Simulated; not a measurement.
# Geometry relaxation of ThRu3B2

ThRu3B2 (6 atoms in the cell), computed with DFT PBE, scalar-relativistic, plane waves, PAW, no spin polarisation.

The structure derives from an entry of the Crystallography Open Database. It belongs to a series of runs on one base structure; here: volume 13.692 Å³/atom. Figures and captions count atoms from 1; the log counts them from 0 in places.

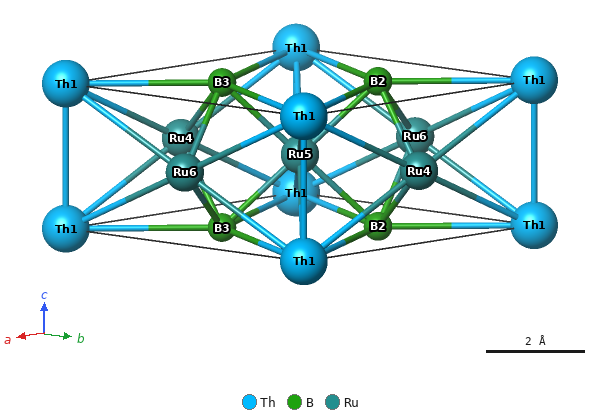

Figure 1. The starting structure (ball-and-stick view of the cell of the calculation, seen at an oblique angle; atoms are numbered from 1 in the order of the input).

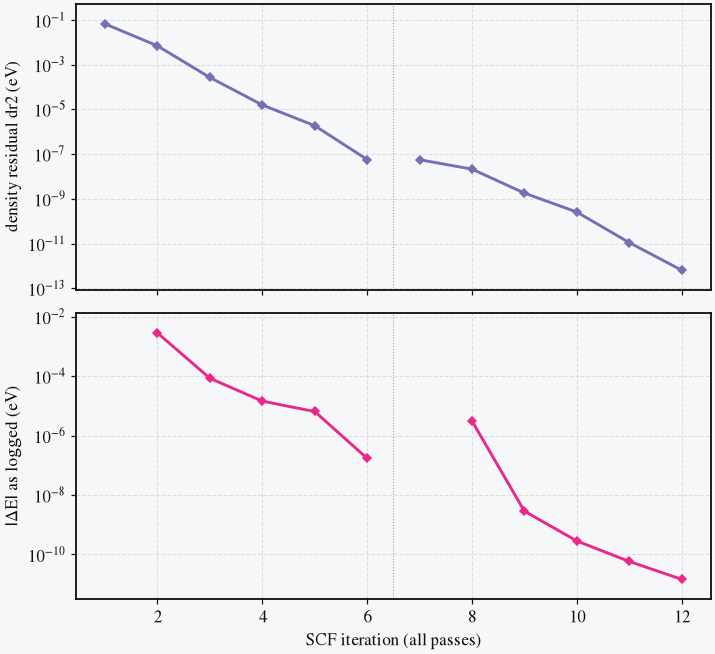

Figure 2. Convergence of the self-consistent field: density residual dr2 and size of the energy change against the SCF iteration. The dotted lines part the SCF passes of the relaxation: geometry steps, rejected trials and re-solves on a re-selected basis. The passes take 6 and 6 iterations.

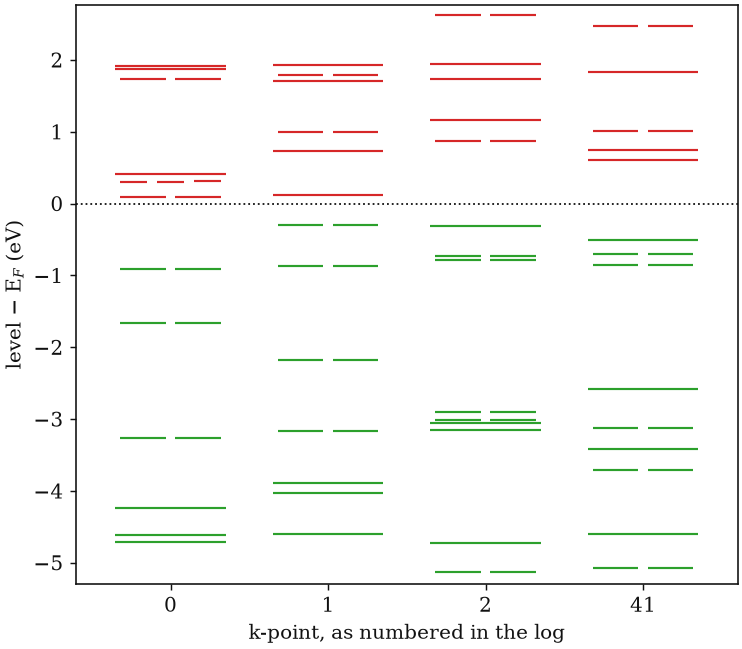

Figure 3. Kohn–Sham levels near the Fermi level (dotted) at the few k-points that the log prints; levels within 0.02 eV of each other stand side by side. The system is metallic on the full mesh.

These pictures come from the run below.

Input file:
```yaml
crystal:
  lattice:
    - [5.5517345443, 0.0, 0.0]
    - [-2.7758672721, 4.8079431504, 0.0]
    - [0.0, 0.0, 3.0776982239]
  atoms:
    - { symbol: Th, position: [0.0, 0.0, 0.0] }
    - { symbol: B, position: [0.3333333333, 0.6666666667, 0.0] }
    - { symbol: B, position: [0.6666666667, 0.3333333333, 0.0] }
    - { symbol: Ru, position: [0.5, 0.0, 0.5] }
    - { symbol: Ru, position: [0.5, 0.5, 0.5] }
    - { symbol: Ru, position: [0.0, 0.5, 0.5] }
basis:
  ecutwfc: 420
  ecutrho_ratio: 4
kpoints:
  mp_grid: { grid: [6, 6, 10] }
hamiltonian:
  xc: pbe
scf:
  occupations: { method: gaussian, width: 0.05 }
output:
  forces: true
  stress: true
  eigenvalues: true
relax:
  f_tol: 0.01
  max_steps: 40
  cell: { stress_tol: 0.1, fix: [volume] }
```

Command:
```bash
dft run input.yaml --threads 4 --pin off --max-ram 8192MiB --backend cpu --events-out ev --progress --plain --runs-dir out
```

The program's output:
```
Engine: dft, aarch64-unknown-linux-gnu
Pseudopotentials: kind: paw
Pseudopotential: Th, paw, valence charge 12, recommended cutoff 420 eV (normal), Th.paw
Pseudopotential: B, paw, valence charge 3, recommended cutoff 420 eV (normal), B.paw
Pseudopotential: Ru, paw, valence charge 16, recommended cutoff 420 eV (normal), Ru.paw
Functional definition: PBE
  parameter kappa = 0.804
  parameter beta = 0.06672455060314922
  exchange = pbe_x(kappa = kappa, mu = beta*pi^2/3)
  correlation = pbe_c(beta = beta)
Crystal: 6 atoms, lattice volume = 82.151 Å³
Basis set: ecut = 420 eV, 1595 PW (Γ), exchange–correlation on 80×80×48 points (8 copies of the dense FFT grid, shifted against one another)
Bands: 40, of which v1, the nominal top of the filled ones, is band 33 counted from 1 (32 counted from 0)
Symmetry: 24 space group operations
Space group: P6/mmm (ITA 191), of the structure as read, at distance tolerance 4.3e-5 Å
k-points: 42 of 360
Non-local potential: Th, projectors of the file, l = 0: 3, l = 1: 2, l = 2: 2, l = 3: 3
Non-local potential: B, projectors of the file, l = 0: 2, l = 1: 2, l = 2: 1
Non-local potential: Ru, projectors of the file, l = 0: 3, l = 1: 2, l = 2: 2, l = 3: 1
PAW form: soft (Blöchl's): semilocal exchange-correlation on the pseudo side does not see the compensation charge
PAW one-centre angular grid: Th, 590 points (default); XC on 64 Gauss nodes
PAW one-centre angular grid: B, 110 points (default); XC on 64 Gauss nodes
PAW one-centre angular grid: Ru, 590 points (default); XC on 64 Gauss nodes
Initial density: superposition of atomic densities (neutral atoms: chi_scale 0, normalization atom), corrected by the library's trained network
Initial wavefunctions: pseudopotential atomic-orbital guess
Functional: x = pbe(κ = 0.804, μ = 0.2195149727645171), c = pbe(β = 0.06672455060314922)
SCF iter   1: F=—  HF=-31184.593046 eV  |F-HF|=—  |Δ(HF+E_count)|=         —  Δρ=6.17e-3  dr2=6.67e-2  ethr=1.77e-3  ⟨swp⟩=5.0  Hψ=5593  notcnv=0  defer=1
preconditioner: auto → Kerker (q_TF=auto, 2.631 Å⁻¹)  [metal: Δε(μ)=0.011 eV  Ē_g=7.232 eV  σ=0.050 eV  W_gap=0.12  n_scr=32 (ndim 8)  ℏωp=25.9 eV  f_vac=0.000  D(μ)=4.86/eV (n_scr^D=44)]
SCF iter   2: F=—  HF=-31184.590218 eV  |F-HF|=—  |Δ(HF+E_count)|=   2.83e-3  Δρ=2.11e-3  dr2=6.93e-3  ethr=1.01e-4  ⟨swp⟩=1.3  Hψ=2052  notcnv=0  defer=30
SCF iter   3: F=—  HF=-31184.590133 eV  |F-HF|=—  |Δ(HF+E_count)|=   8.48e-5  Δρ=6.28e-4  dr2=2.68e-4  ethr=1.05e-5  ⟨swp⟩=2.1  Hψ=1929  notcnv=0  defer=30
SCF iter   4: F=—  HF=-31184.590147 eV  |F-HF|=—  |Δ(HF+E_count)|=   1.44e-5  Δρ=1.17e-4  dr2=1.58e-5  ethr=4.06e-7  ⟨swp⟩=2.0  Hψ=2964  notcnv=0  defer=30
SCF iter   5: F=—  HF=-31184.590141 eV  |F-HF|=—  |Δ(HF+E_count)|=   6.45e-6  Δρ=4.35e-5  dr2=1.87e-6  ethr=2.39e-8  ⟨swp⟩=2.0  Hψ=2226  notcnv=0  defer=30
SCF iter   6: F=-31184.590141 eV  HF=-31184.590141 eV  |F-HF|=2.37e-8  |Δ(HF+E_count)|=   1.71e-7  Δρ=1.04e-5  dr2=5.75e-8  ethr=1.52e-10  ⟨swp⟩=8.0  Hψ=7868  notcnv=0
SCF 1 converged in 6 iterations: F = -31184.590141 eV  dr2 = 5.75e-8
  greatest PAW one-centre occupation: 0.998 electrons in one spin orbital (limit 2), on the Ru atom at site 5 (counted from 0), in its partial waves of l = 0
relax step   1: F+E_penalty+E_count = -31184.59014066 eV  Δ(F+E_penalty+E_count) = +0.000e0 eV  max|allowed force component| = 3.701e-17 eV/Å  Δτ_max = 0.0000 Å  P = -0.800 GPa  Ω = 82.151 Å³  fix = [volume]  reactions: volume -0.800 GPa  (6 SCF iters, dr2 threshold 1.00e-7 eV, accepted)
Initial density: handed on by an earlier stage of this run
Initial wavefunctions: pseudopotential atomic-orbital guess (no wavefunctions were taken with the density)
iter 1 solved again at ethr=1.70e-7 eV; its pass at ethr=3.10e-3 eV (dr2=1.12e-4 eV) is discarded
SCF iter   1: F=—  HF=-31184.590144 eV  |F-HF|=—  |Δ(HF+E_count)|=         —  Δρ=9.95e-6  dr2=5.61e-8  ethr=1.70e-7  ⟨swp⟩=3.7  Hψ=10358  notcnv=0
eigensolver tolerance schedule: the retry pair's looser diagonalisation over-reported the residual by 1997.98 of it (diagonalisation noise at 0.12 of the residual, at the tolerance the schedule requests for it); recorded, not acted on — ethr = c·dr2/N_el stays at c = 1.0e-1
preconditioner: auto → Kerker (q_TF=auto, 2.631 Å⁻¹)  [metal: Δε(μ)=0.001 eV  Ē_g=7.213 eV  σ=0.050 eV  W_gap=0.01  n_scr=32 (ndim 8)  ℏωp=25.9 eV  f_vac=0.000  D(μ)=6.02/eV (n_scr^D=68)]
SCF iter   2: F=—  HF=-31184.590141 eV  |F-HF|=—  |Δ(HF+E_count)|=   3.10e-6  Δρ=5.70e-6  dr2=2.14e-8  ethr=8.50e-11  ⟨swp⟩=3.0  Hψ=3192  notcnv=0
SCF iter   3: F=—  HF=-31184.590141 eV  |F-HF|=—  |Δ(HF+E_count)|=   2.86e-9  Δρ=1.46e-6  dr2=1.81e-9  ethr=3.24e-11  ⟨swp⟩=2.0  Hψ=2507  notcnv=0
SCF iter   4: F=—  HF=-31184.590141 eV  |F-HF|=—  |Δ(HF+E_count)|=  2.84e-10  Δρ=4.66e-7  dr2=2.57e-10  ethr=2.74e-12  ⟨swp⟩=1.7  Hψ=1998  notcnv=0
iter 5 did not close the SCF: its close was put off for the readings that it lacked (scf_convergence_deferred on its scf_iter line)
SCF iter   5: F=-31184.590141 eV  HF=-31184.590141 eV  |F-HF|=0.00e0  |Δ(HF+E_count)|=  5.82e-11  Δρ=8.30e-8  dr2=1.11e-11  ethr=1.00e-12  ⟨swp⟩=1.1  Hψ=1684  notcnv=0
SCF iter   6: F=-31184.590141 eV  HF=-31184.590141 eV  |F-HF|=7.28e-12  |Δ(HF+E_count)|=  1.46e-11  Δρ=3.51e-8  dr2=6.46e-13  ethr=1.00e-12  ⟨swp⟩=2.3  Hψ=4985  notcnv=0
SCF 2 converged in 6 iterations: F = -31184.590141 eV  dr2 = 6.46e-13
relax step   2: F+E_penalty+E_count = -31184.59014068 eV  Δ(F+E_penalty+E_count) = -1.552e-8 eV  max|allowed force component| = 6.476e-17 eV/Å  Δτ_max = 0.0000 Å  P = -0.800 GPa  Ω = 82.151 Å³  fix = [volume]  reactions: volume -0.800 GPa  stress off target by 4.45e-3 GPa on what of the cell is left free  SCF on the basis re-selected at this cell (its energy is not comparable with the rows above)  (6 SCF iters)
basis re-selected at this cell: Δ(F+E_penalty+E_count) = -1.552e-8 eV, ΔP = -0.000 GPa vs the last step (what re-selecting the basis moved, of the pressure what is left beyond the Pulay correction that the steps carried, after the strain that the cell walked since its last selection, with what the two solves' SCF thresholds leave and, on support functions, any second-order correction that the steps lacked; it is no measure of the basis error at this ecutwfc). This SCF's stress stands 4.45e-3 GPa from its target on what of the cell is left free (relax.cell.stress_tol is 1.00e-1 GPa) and its largest allowed force component is 6.48e-17 eV/Å (relax.f_tol is 1.00e-2 eV/Å): within both
SCF converged after 6 iterations
Free energy (F): -31184.590141 eV
Harris-Foulkes:  -31184.590141 eV  (|F-HF|=7.28e-12)
Internal energy: -31184.582613 eV  (E = F + TS)
E sigma→0 (E₀):  -31184.586377 eV
Entropy (-TS):   -0.007527 eV (-1.255 meV/atom)
Fermi energy:    19.174434 eV
--- Per-component energies (eV) ---
  E_band       = -214.202383
  E_kinetic    = 1868.760275
  E_local      = -5237.521322  (includes V_loc(G=0)·N_el)
  E_nonlocal   = 1214.331461
  E_hartree    = 1816.706010
  E_xc         = -1026.577711
  E_vxc        = -974.113567  (∫ρ·V_xc dr)
  E_paw        = -22589.821280  (= ΣΔE_a)
  E_vpaw       = -719.070701  (= ΣTr[D̂ρ^β])
  E_aug_tail   = -0.000546  (compensation charges beyond the density's cutoff)
  E_ewald      = -7230.459500
  E_smearing   = -0.007527  (= −TS)
  E_closure    = -0.000000  (closes the sum)
  Σ components = -31184.590141   (vs F -31184.590141, Δ=0.00e0)
--- Forces (eV/Å), atoms counted from 1 ---
  atom   1  Th     0.00000000     0.00000000     0.00000000
  atom   2  B     -0.00000000     0.00000000     0.00000000
  atom   3  B     -0.00000000    -0.00000000    -0.00000000
  atom   4  Ru    -0.00000000     0.00000000     0.00000000
  atom   5  Ru    -0.00000000     0.00000000     0.00000000
  atom   6  Ru    -0.00000000    -0.00000000     0.00000000
  max |Σ_I F_I| component: 3.70e-17 eV/Å
--- Stress (GPa, compression-positive) ---
       -0.802019      -0.000000      -0.000000
       -0.000000      -0.802019      -0.000000
       -0.000000      -0.000000      -0.795344
  P = ⅓ Tr σ = -0.7998 GPa (-7.998 kbar)
--- Band table (eV; the first three rows and the last of 42) ---
  k-point 0: bands = ["-53.0869", "-53.0259", "-53.0259", "-23.5782", "-23.1642", "-23.1642", "-23.1110", "-23.0417", "-23.0417", "-22.8493", "-22.8493", "-22.7305", "-19.7228", "2.1776", "2.1776", "3.9907", "9.1842", "13.3053", "13.3053", "13.4580", "14.4640", "14.5641", "14.9304", "15.9141", "15.9141", "17.5056", "17.5056", "18.2687", "18.2687", "19.2708", "19.2708", "19.4753", "19.4753", "19.4902", "19.5811", "20.9125", "20.9125", "21.0489", "21.0962", "22.1480"]
  k-point 1: bands = ["-53.0858", "-53.0249", "-53.0249", "-23.5763", "-23.1624", "-23.1624", "-23.1271", "-23.0562", "-23.0562", "-22.8480", "-22.8480", "-22.7293", "-19.6854", "2.2221", "2.2221", "3.4954", "9.3581", "12.8379", "13.5002", "13.5002", "14.5783", "15.1415", "15.2901", "16.0063", "16.0063", "16.9951", "16.9951", "18.3025", "18.3025", "18.8789", "18.8789", "19.2953", "19.9049", "20.1702", "20.1702", "20.8790", "20.9625", "20.9625", "21.1016", "22.2973"]
  k-point 2: bands = ["-53.0831", "-53.0222", "-53.0222", "-23.5711", "-23.1690", "-23.1575", "-23.1575", "-23.0941", "-23.0941", "-22.8444", "-22.8444", "-22.7264", "-19.5858", "2.3410", "2.3410", "2.3829", "9.8516", "12.0222", "14.0421", "14.0421", "14.4537", "16.0170", "16.1134", "16.1681", "16.1681", "16.2722", "16.2722", "18.3925", "18.3925", "18.4438", "18.4438", "18.8678", "20.0489", "20.0489", "20.3442", "20.9058", "21.1156", "21.7939", "21.7939", "21.9921"]
  k-point 41: bands = ["-53.0457", "-53.0457", "-53.0153", "-23.3219", "-23.3219", "-23.2334", "-23.2334", "-23.1934", "-23.0616", "-22.9220", "-22.8106", "-22.8106", "-19.3164", "0.2037", "2.7111", "2.7111", "11.7134", "11.7134", "14.1025", "14.1025", "14.5764", "15.4611", "15.4611", "15.7547", "16.0542", "16.0542", "16.5892", "18.3156", "18.3156", "18.4793", "18.4793", "18.6665", "19.7827", "19.9157", "20.1898", "20.1898", "21.0052", "21.6400", "21.6400", "22.3836"]
--- Relaxed structure (1 steps of the walk, 1 accepted, 1 SCFs on fresh bases) ---
  F+E_penalty+E_count = -31184.59014068 eV   max|allowed force component| = 6.476e-17 eV/Å   (the final SCF, on the basis selected at the relaxed cell)
  cell:  # Å, volume = 82.1512 Å³
    - [5.5517345442818575, -2.8867433072461633e-11, 0.0]
    - [-2.7758672721159288, 4.8079431504301455, 0.0]
    - [0.0, 0.0, 3.0776982239]
  atoms:
    - { symbol: Th, position: [0.0, 0.0, 0.0] }
    - { symbol: B, position: [0.3333333333333333, 0.6666666666666667, 0.0] }
    - { symbol: B, position: [0.6666666666666669, 0.3333333333333333, 0.0] }
    - { symbol: Ru, position: [0.5, -4.0389678347315804e-28, 0.5000000000000001] }
    - { symbol: Ru, position: [0.5, 0.5000000000000001, 0.5000000000000001] }
    - { symbol: Ru, position: [0.0, 0.5000000000000001, 0.5000000000000001] }
```

Trajectory as extended XYZ (Å, eV, eV/Å), 2 frames, from step=1 to step=2:
```
6
Lattice="5.5517 0.0000 0.0000 -2.7759 4.8079 0.0000 0.0000 0.0000 3.0777" Properties=species:S:1:pos:R:3:forces:R:3 step=1 energy=-31184.59014 pressure_GPa=-0.80
Th    0.0000    0.0000    0.0000    0.0000   0.0000   0.0000
B     0.0000    3.2053    0.0000    0.0000   0.0000   0.0000
B     2.7759    1.6026    0.0000    0.0000   0.0000   0.0000
Ru    2.7759    0.0000    1.5388    0.0000   0.0000   0.0000
Ru    1.3879    2.4040    1.5388    0.0000   0.0000   0.0000
Ru   -1.3879    2.4040    1.5388    0.0000   0.0000   0.0000
6
Lattice="5.5517 0.0000 0.0000 -2.7759 4.8079 0.0000 0.0000 0.0000 3.0777" Properties=species:S:1:pos:R:3:forces:R:3 step=2 energy=-31184.59014 pressure_GPa=-0.80
Th    0.0000    0.0000    0.0000    0.0000   0.0000   0.0000
B     0.0000    3.2053    0.0000    0.0000   0.0000   0.0000
B     2.7759    1.6026    0.0000    0.0000   0.0000   0.0000
Ru    2.7759    0.0000    1.5388    0.0000   0.0000   0.0000
Ru    1.3879    2.4040    1.5388    0.0000   0.0000   0.0000
Ru   -1.3879    2.4040    1.5388    0.0000   0.0000   0.0000
```

Results in brief:

```csv
quantity,value
outcome,converged
space group (tolerance 0.01 Å),P6/mmm (191)
electrons treated,66
free energy,−31184.5901 eV
Fermi energy,19.174 eV
gap on the k-point mesh,none (metallic)
pressure,−0.80 GPa
final volume,82.15 Å³
largest force (length of the vector) at the end,under 0.001 eV/Å
final cell,"a = 5.552 Å, b = 5.552 Å, c = 3.078 Å, α = 90.00°, β = 90.00°, γ = 120.00°"
hardware,"4 threads of Arm Neoverse V1, 24 GiB of memory available, shared host"
wall time,5.2 s (CPU time 20 s)
peak memory,0.5 GiB
```

Notes:

Spin–orbit coupling is left out, which matters for Th.
